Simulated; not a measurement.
System: Al3BP2, space group P6/mmm, 6 atoms in the cell.

```cif
data_structure
_symmetry_space_group_name_H-M 'P6/mmm'
_symmetry_Int_Tables_number 191
_cell_length_a 6.1353
_cell_length_b 6.1353
_cell_length_c 3.3707
_cell_angle_alpha 90.000
_cell_angle_beta 90.000
_cell_angle_gamma 120.000
_cell_volume 109.88
loop_
_atom_site_label
_atom_site_type_symbol
_atom_site_symmetry_multiplicity
_atom_site_Wyckoff_symbol
_atom_site_fract_x
_atom_site_fract_y
_atom_site_fract_z
_atom_site_occupancy
Al1 Al 3 g 0.50000 0.00000 0.50000 1
B1 B 1 a 0.00000 0.00000 0.00000 1
P1 P 2 c 0.33333 0.66667 0.00000 1
```

Level of theory: DFT PBE, scalar-relativistic, plane waves, PAW, no spin polarisation, 6×6×12 k mesh, 420 eV cutoff.

Predict the main features of the band structure and density of states. The path is Γ–M–K–Γ–A–L–H–A|L–M|H–K.

A metal: 5 bands cross the Fermi level along this path. Bands cross the Fermi level on every line of the path. At K the nearest levels lie 1.94 eV below and 0.16 eV above the Fermi level. The density of states at the Fermi level is about 3 per eV and cell (mean within 0.25 eV), or 0.5 per atom.

The structure is an invented one, so it need not be a known or stable phase.

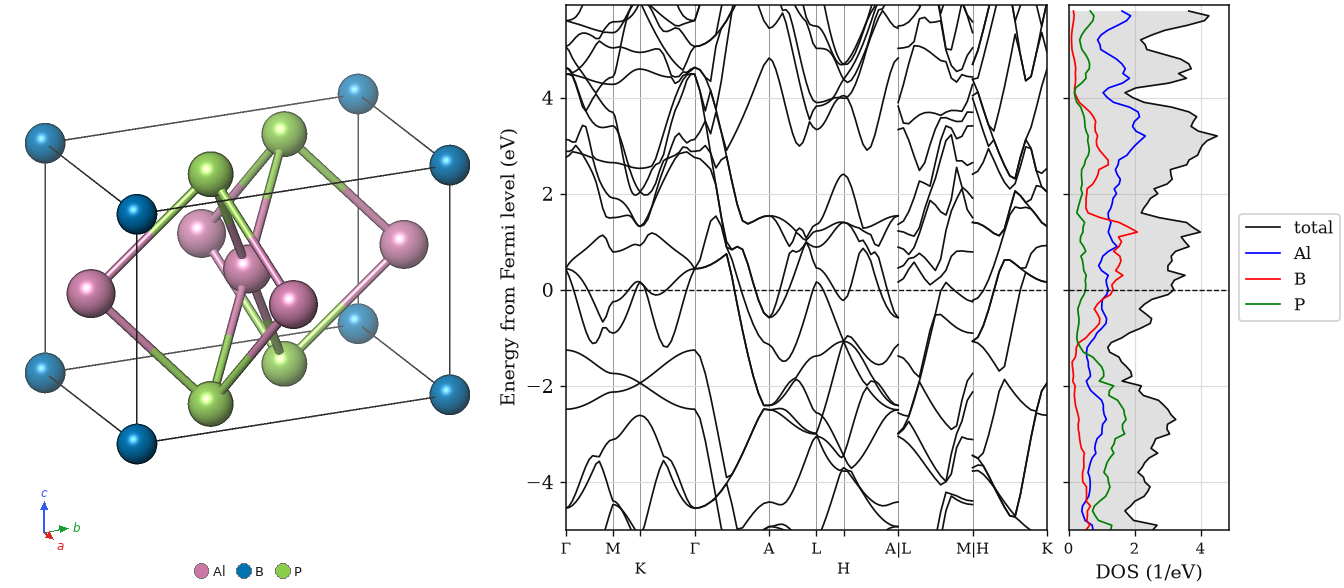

Band structure and density of states, beside the structure. Energies are counted from the Fermi level. The partial curves are projected on Löwdin-orthogonalised atomic shells.

Time and hardware: the PBE single point behind this (6 atoms in its input) took 1.8 min on one thread of Intel Xeon at 2.7 GHz, with a peak memory of 0.5 GiB. Launch command: `dft run input.yaml --threads 1 --pin off --max-ram 2560MiB --backend cpu --events-out ev --progress --plain --runs-dir out`. The host was shared with other jobs. The program was a development build.
